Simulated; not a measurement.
# V_O in MgO: formation energy and charge states

An O vacancy (V_O) in MgO (Fm3̄m), in a supercell of 54 atoms. The total energies were computed with r²SCAN. Zero on the horizontal axis is the valence edge.

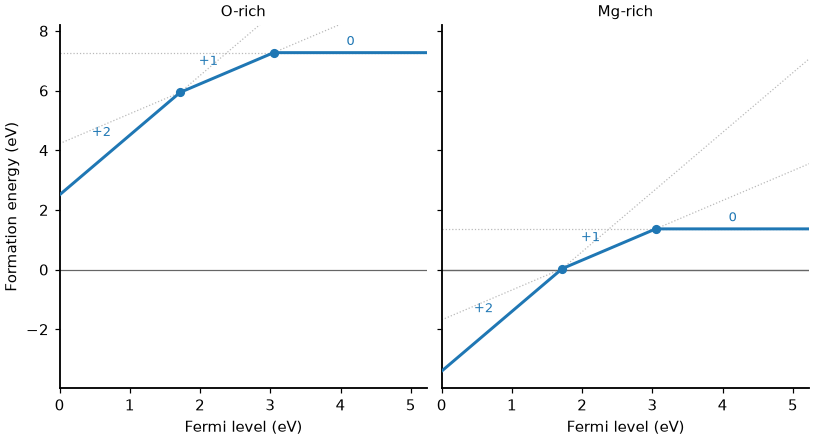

As the Fermi level rises through the gap, the lowest state goes +2 → +1 → 0. The transition levels are ε(+2/+1) = 1.72 eV and ε(+1/0) = 3.05 eV above the valence edge. Going from O-rich to Mg-rich conditions lowers all formation energies by 5.91 eV and leaves the transition levels where they are. Dotted lines continue the other charge states. Under Mg-rich conditions the energy falls below zero for some positions of the Fermi level, where the crystal would take up the defect by itself. Compounds other than the host aren't considered in these limits. Charge states from +2 to −1 were run. In charge state −1 carriers would sit in a band of the host, so it is left out. Charged states carry corrections for the periodic images and the potential's zero, of up to 0.67 eV. The gap is 5.23 eV in r²SCAN, as a rule still less than the measured one.

Wall times in the study that this comes from, which may hold more runs than are used here, all on 4 threads of Arm Neoverse V1, shared host:

| run | level | formula | atoms | charge | k-mesh | cutoff | runs | wall time |
| --- | --- | --- | --- | --- | --- | --- | --- | --- |
| SCF | r2SCAN | MgO | 2 | 0 | 11×11×11 | 500 eV | 1 | 1.2 s |
| SCF | r2SCAN | MgO | 54 | 0 | 1×1×1 | 500 eV | 1 | 7.4 s |
| relaxation of atoms | r2SCAN, spin-polarised | Mg27O26 | 53 | -1 | 1×1×1 | 500 eV | 1 | 2.7 min |
| relaxation of atoms | r2SCAN | Mg27O26 | 53 | 0 | 1×1×1 | 500 eV | 1 | 55 s |
| relaxation of atoms | r2SCAN, spin-polarised | Mg27O26 | 53 | +1 | 1×1×1 | 500 eV | 1 | 2.3 min |
| relaxation of atoms | r2SCAN | Mg27O26 | 53 | +2 | 1×1×1 | 500 eV | 1 | 65 s |
| SCF and bands | r2SCAN | MgO | 2 | 0 | 3×3×3 | 500 eV | 1 | 0.99 s |
| SCF and fields at the nuclei, from a saved state | r2SCAN, spin-polarised | Mg27O26 | 53 | -1 | 2×2×2 | 500 eV | 1 | 2.8 min |
| SCF, from a saved state | r2SCAN | Mg27O26 | 53 | 0 | 2×2×2 | 500 eV | 4 | 62 to 68 s each |
| SCF and fields at the nuclei, from a saved state | r2SCAN, spin-polarised | Mg27O26 | 53 | +1 | 2×2×2 | 500 eV | 1 | 2.9 min |
| SCF, from a saved state | r2SCAN | Mg27O26 | 53 | +2 | 2×2×2 | 500 eV | 1 | 65 s |
| SCF and bands | r2SCAN | MgO | 2 | 0 | 6×6×6 | 500 eV | 1 | 1.1 s |
| place-levels (post-processing) | r2SCAN | Mg27O26 | 53 | 0 | – | – | 1 | 0.48 s |

Each time is that of one step. Some steps read the files of earlier runs, which need not all be listed here.
